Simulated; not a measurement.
# C₂H₉GaGeO: single points with varied inputs, part 2 of 2

Gaussian basis; the settings change from run to run. The steps go on from the part before.

## (7) r2SCAN0/ANO-RCC-VTZP

Options: atoms shaken by 0.08 Å, finite nuclei, D3(BJ) dispersion.

Input file in.yaml:

```yaml
crystal:
  periodic: [false, false, false]
  atoms:
    - {symbol: C, position_ang: [-1.970734, 1.107705, 0.920116]}
    - {symbol: Ge, position_ang: [-0.534475, 1.135174, -0.639061]}
    - {symbol: O, position_ang: [0.886912, 0.059069, 0.122220]}
    - {symbol: C, position_ang: [0.550014, -1.388239, 0.137322]}
    - {symbol: Ga, position_ang: [2.444768, -1.277394, -0.467561]}
    - {symbol: H, position_ang: [-2.829626, 1.686419, 0.444220]}
    - {symbol: H, position_ang: [-1.661720, 1.540600, 1.749167]}
    - {symbol: H, position_ang: [-2.302372, 0.026833, 1.046093]}
    - {symbol: H, position_ang: [-0.916708, 0.401961, -1.902227]}
    - {symbol: H, position_ang: [0.040257, 2.439635, -0.917547]}
    - {symbol: H, position_ang: [-0.188730, -1.808206, -0.547627]}
    - {symbol: H, position_ang: [0.369637, -1.645059, 1.259943]}
    - {symbol: H, position_ang: [3.462554, -1.037927, 0.647499]}
    - {symbol: H, position_ang: [2.825950, -1.296479, -1.851519]}
basis:
  gaussian: {orbitals: ANO-RCC-VTZP, nuclear_model: gaussian}
hamiltonian: {xc: {name: r2SCAN0}, dispersion: d3bj}
```

Command:

```console
> dft run in.yaml --threads 4 --pin off --events-out ev --progress --plain --max-ram 10444MiB
```

The log of the run, shortened:

```text
Warning: the engine holds no damping parameters fitted to this dispersion correction and functional, so the run takes those fitted to r2scan0 beside the three-body term, which d3bj leaves out (hamiltonian.dispersion, under Limitations)
Functional definition: r2SCAN0
  name "r2SCAN0"
  cite "Bursch, Neugebauer, Ehlert & Grimme, J. Chem. Phys. 156, 134105 (2022) doi:10.1063/5.0086040"
  cite "Furness, Kaplan, Ning, Perdew & Sun, J. Phys. Chem. Lett. 11, 8208 (2020) doi:10.1021/acs.jpclett.0c02405"
  cite "Furness, Kaplan, Ning, Perdew & Sun, J. Phys. Chem. Lett. 11, 9248 (2020) doi:10.1021/acs.jpclett.0c03077"
  parent r2scan
[...]
2251 factors; their error is unknown
[...]
mean field -114271.40719201 eV, -4199.3967583646 hartree, gradient 2.2e-5 eV, S^2 0.000000; 0 other end points of the search recorded, 0 dependent functions left out
reference -114271.40721825 eV, -4199.3967593290 hartree; 46, 46 occupied and 256, 256 virtual orbitals, 2251 factors
Total energy: -114271.50876395 eV, -4199.4004910646 hartree
Relativity: scalar
```

Wall time 18 s (4 threads of Arm Neoverse V2, shared host); peak memory 1.2 GiB.

## (8) PBE/6-31G

Options: unrestricted orbitals, atoms shaken by 0.15 Å, density fitting with def2-universal-jkfit, a point charge of -1.00 e beside it.

Input file in.yaml:

```yaml
crystal:
  periodic: [false, false, false]
  atoms:
    - {symbol: C, position_ang: [-1.810191, 1.150674, 0.835219]}
    - {symbol: Ge, position_ang: [-0.632438, 1.168066, -0.833324]}
    - {symbol: O, position_ang: [0.837647, 0.106722, 0.138089]}
    - {symbol: C, position_ang: [0.557663, -1.193810, -0.094735]}
    - {symbol: Ga, position_ang: [2.259292, -1.562127, -0.246611]}
    - {symbol: H, position_ang: [-3.237137, 1.467972, 0.628355]}
    - {symbol: H, position_ang: [-1.737160, 1.590527, 1.877758]}
    - {symbol: H, position_ang: [-2.268051, -0.145159, 0.804766]}
    - {symbol: H, position_ang: [-0.938599, 0.520907, -1.809991]}
    - {symbol: H, position_ang: [-0.119608, 2.187883, -0.642649]}
    - {symbol: H, position_ang: [-0.455400, -1.671463, -0.554145]}
    - {symbol: H, position_ang: [0.281137, -1.823003, 1.376889]}
    - {symbol: H, position_ang: [3.599790, -0.935746, 0.818900]}
    - {symbol: H, position_ang: [2.557653, -1.321171, -1.968899]}
basis:
  gaussian: {orbitals: 6-31G, fitting: {mean_field: def2-universal-jkfit}, point_charges: [{charge: -1.00, position_ang: [6.663, 0.650, 0.687]}]}
magnetization: {spin_polarized: true, initial_magnetization: 0}
hamiltonian: {xc: {name: PBE}}
output: {forces: true}
```

Same command.

The log of the run, shortened:

```text
Functional definition: PBE
  name "PBE"
  cite "Perdew, Burke & Ernzerhof, Phys. Rev. Lett. 77, 3865 (1996) doi:10.1103/PhysRevLett.77.3865"
  parent pbe
[...]
921 factors; integrals over basis functions are off by at most 1.2e-1 eV
[...]
mean field -113110.65186205 eV, -4156.7397867769 hartree, gradient 4.5e-5 eV, S^2 0.000000; 1 other end points of the search recorded, 0 dependent functions left out
[...]
reference -113110.65192295 eV, -4156.7397890147 hartree; 46, 46 occupied and 57, 57 virtual orbitals, 921 factors
Total energy: -113110.65192295 eV, -4156.7397890147 hartree
Atom 0 at    -1.810191     1.150674     0.835219 Å, force    -6.454422    -3.352265    -1.432072 eV/Å
Atom 1 at    -0.632438     1.168066    -0.833324 Å, force    -2.517479    -6.911895    10.340853 eV/Å
Atom 2 at     0.837647     0.106722     0.138089 Å, force    -2.202488     4.087138    -1.806597 eV/Å
[...]
Atom 4 at     2.259292    -1.562127    -0.246611 Å, force     6.995490     0.570831    -1.526940 eV/Å
Atom 5 at    -3.237137     1.467972     0.628355 Å, force     3.779519    -0.225739     0.022462 eV/Å
Atom 6 at    -1.737160     1.590527     1.877758 Å, force     0.829254    -0.675514    -1.175667 eV/Å
Atom 7 at    -2.268051    -0.145159     0.804766 Å, force     1.863559     3.376567     0.887944 eV/Å
Atom 8 at    -0.938599     0.520907    -1.809991 Å, force    -3.004874    -5.865442    -8.855460 eV/Å
Atom 9 at    -0.119608     2.187883    -0.642649 Å, force     6.841409    13.634586     1.395147 eV/Å
Atom 10 at    -0.455400    -1.671463    -0.554145 Å, force     2.037851     1.522514     0.629955 eV/Å
Atom 11 at     0.281137    -1.823003     1.376889 Å, force     0.075108     0.960774    -2.650513 eV/Å
Atom 12 at     3.599790    -0.935746     0.818900 Å, force    -1.527693    -1.181716    -1.008340 eV/Å
Atom 13 at     2.557653    -1.321171    -1.968899 Å, force     0.106823    -0.490926     0.905719 eV/Å
Dipole moment:    -0.501812     0.363635    -0.298297 e Å
```

It took 2.4 s on 4 threads of Arm Neoverse V2, shared host; peak memory 0.58 GiB.

Largest force 15.318 eV/Å, dipole 3.30 D, ⟨S²⟩ 0.000.

## (9) SPW92/STO-3G

This run has multiplicity 3, density fitting with cc-pVTZ-jkfit, high accuracy, the search for lower states set to full.

Input file in.yaml:

```yaml
crystal:
  periodic: [false, false, false]
  atoms:
    - {symbol: C, position_ang: [-1.992922, 1.057280, 0.771941]}
    - {symbol: Ge, position_ang: [-0.578472, 1.090210, -0.557379]}
    - {symbol: O, position_ang: [0.776819, 0.075163, 0.056902]}
    - {symbol: C, position_ang: [0.593759, -1.366439, 0.193559]}
    - {symbol: Ga, position_ang: [2.476215, -1.285242, -0.375915]}
    - {symbol: H, position_ang: [-2.846530, 1.645133, 0.429583]}
    - {symbol: H, position_ang: [-1.631226, 1.473514, 1.712490]}
    - {symbol: H, position_ang: [-2.322440, 0.031253, 0.940248]}
    - {symbol: H, position_ang: [-1.028579, 0.465548, -1.892957]}
    - {symbol: H, position_ang: [0.052346, 2.475576, -0.754983]}
    - {symbol: H, position_ang: [-0.143688, -1.751615, -0.516041]}
    - {symbol: H, position_ang: [0.306519, -1.617218, 1.215227]}
    - {symbol: H, position_ang: [3.587945, -1.032197, 0.697360]}
    - {symbol: H, position_ang: [2.750254, -1.260957, -1.920043]}
basis:
  gaussian: {orbitals: STO-3G, fitting: {mean_field: cc-pVTZ-jkfit}}
magnetization: {spin_polarized: true, initial_magnetization: 2}
hamiltonian: {xc: {name: SPW92}}
accuracy: high
scf: {lower_state_search: full}
```

Same command.

The log of the run, shortened:

```text
Functional definition: SPW92
  name "SPW92"
  cite "Dirac, Proc. Camb. Phil. Soc. 26, 376 (1930) doi:10.1017/S0305004100016108"
  cite "Slater, Phys. Rev. 81, 385 (1951) doi:10.1103/PhysRev.81.385"
  cite "Perdew & Wang, Phys. Rev. B 45, 13244 (1992) doi:10.1103/PhysRevB.45.13244"
[...]
921 factors; integrals over basis functions are off by at most 1.8e-2 eV
[...]
mean field -111625.57960729 eV, -4102.1643880325 hartree, gradient 1.5e-8 eV, S^2 2.002237; 12 other end points of the search recorded, 0 dependent functions left out
reference -111625.57961031 eV, -4102.1643881435 hartree; 47, 45 occupied and 13, 15 virtual orbitals, 921 factors
Total energy: -111625.57961031 eV, -4102.1643881435 hartree
```

Run time: 4.9 s. Hardware: 4 threads of Arm Neoverse V2, shared host; peak memory 0.58 GiB.

⟨S²⟩ 2.002.

## (10) B3LYP5/aug-cc-pVTZ

This run has atoms shaken by 0.15 Å, relativity set to none, the search for lower states set to light.

Input file in.yaml:

```yaml
crystal:
  periodic: [false, false, false]
  atoms:
    - {symbol: C, position_ang: [-1.869319, 1.036497, 0.774437]}
    - {symbol: Ge, position_ang: [-0.816733, 1.057299, -0.578653]}
    - {symbol: O, position_ang: [0.632032, 0.154408, -0.030456]}
    - {symbol: C, position_ang: [0.576614, -1.502382, 0.349449]}
    - {symbol: Ga, position_ang: [2.583513, -1.155433, -0.407871]}
    - {symbol: H, position_ang: [-2.858834, 1.631519, 0.262574]}
    - {symbol: H, position_ang: [-1.546513, 1.645912, 1.456655]}
    - {symbol: H, position_ang: [-2.636481, -0.120236, 1.311351]}
    - {symbol: H, position_ang: [-1.183717, 0.571570, -1.695967]}
    - {symbol: H, position_ang: [-0.236284, 2.427631, -0.666591]}
    - {symbol: H, position_ang: [-0.142381, -1.700599, -0.423074]}
    - {symbol: H, position_ang: [0.425588, -1.552552, 0.923299]}
    - {symbol: H, position_ang: [3.637507, -0.997600, 0.591148]}
    - {symbol: H, position_ang: [2.804049, -1.402039, -2.074801]}
basis:
  gaussian: {orbitals: aug-cc-pVTZ}
hamiltonian: {xc: {name: B3LYP5}, pseudopotentials: {relativity: none}}
scf: {lower_state_search: light}
```

The command is unchanged.

The log of the run, shortened:

```text
Functional definition: B3LYP5
  name "B3LYP5"
  cite "Stephens, Devlin, Chabalowski & Frisch, J. Phys. Chem. 98, 11623 (1994) doi:10.1021/j100096a001"
  cite "Becke, Phys. Rev. A 38, 3098 (1988) doi:10.1103/PhysRevA.38.3098"
  cite "Lee, Yang & Parr, Phys. Rev. B 37, 785 (1988) doi:10.1103/PhysRevB.37.785"
  cite "Vosko, Wilk & Nusair, Can. J. Phys. 58, 1200 (1980) doi:10.1139/p80-159"
[...]
2160 factors; their error is unknown
[...]
mean field -113142.87682587 eV, -4157.9240323544 hartree, gradient 6.1e-5 eV, S^2 0.000000; 0 other end points of the search recorded, 0 dependent functions left out
reference -113142.87721633 eV, -4157.9240467036 hartree; 46, 46 occupied and 417, 417 virtual orbitals, 2160 factors
Total energy: -113142.87721633 eV, -4157.9240467036 hartree
```

Wall time 15 s (4 threads of Arm Neoverse V2, shared host); peak memory 1.9 GiB.

## (11) The runs in one table

```tsv
level	charge	multiplicity	geometry	functions	energy (eV)	time
wB97X-V/def2-SVPD	0	1	relaxed, point charge	211	-113135.682	10 s
SPW92/cc-pVDZ	0	1	relaxed	141	-112956.966	1.3 s
wB97X/def2-TZVP	0	1	relaxed	243	-113166.854	9.5 s
PBE/def2-SVPD	-1	2	relaxed	211	-113124.639	12 s
r2SCAN50/cc-pVTZ-DK	-1	2	relaxed	302	-114269.386	26 s
r2SCAN0/ANO-RCC-VTZP	0	1	shaken	302	-114271.509	18 s
PBE/6-31G	0	1	shaken, point charge	103	-113110.652	2.4 s
SPW92/STO-3G	0	3	relaxed	60	-111625.580	4.9 s
B3LYP5/aug-cc-pVTZ	0	1	shaken	463	-113142.877	15 s
```

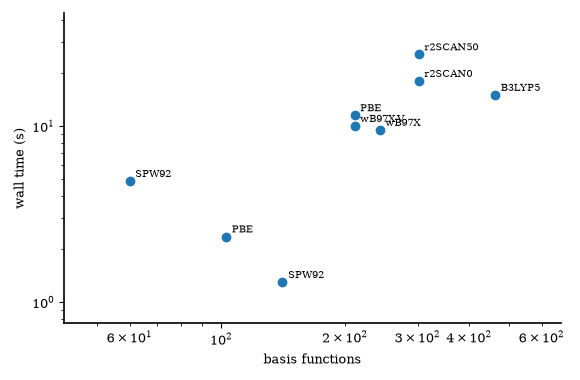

Wall time against the number of basis functions (shared host).

## (12) Outcome

What follows sums up all 2 parts.

| quantity | value |
| --- | --- |
| runs | 9 |
| quickest | SPW92/cc-pVDZ, 1.3 s |
| slowest | r2SCAN50/cc-pVTZ-DK, 26 s |
| spread of total energies, same state and geometry | 209.9 eV |

What this shows: r2SCAN50/cc-pVTZ-DK took 20 times as long as SPW92/cc-pVDZ. The jobs differ in tasks and options as well as level. The totals spread over 210 eV; they can't be compared across methods or bases. At the PBE0-D4/def2-TZVP geometry and in the same state, the sound runs without point charges leave forces up to 0.85 eV/Å (SPW92/cc-pVDZ).
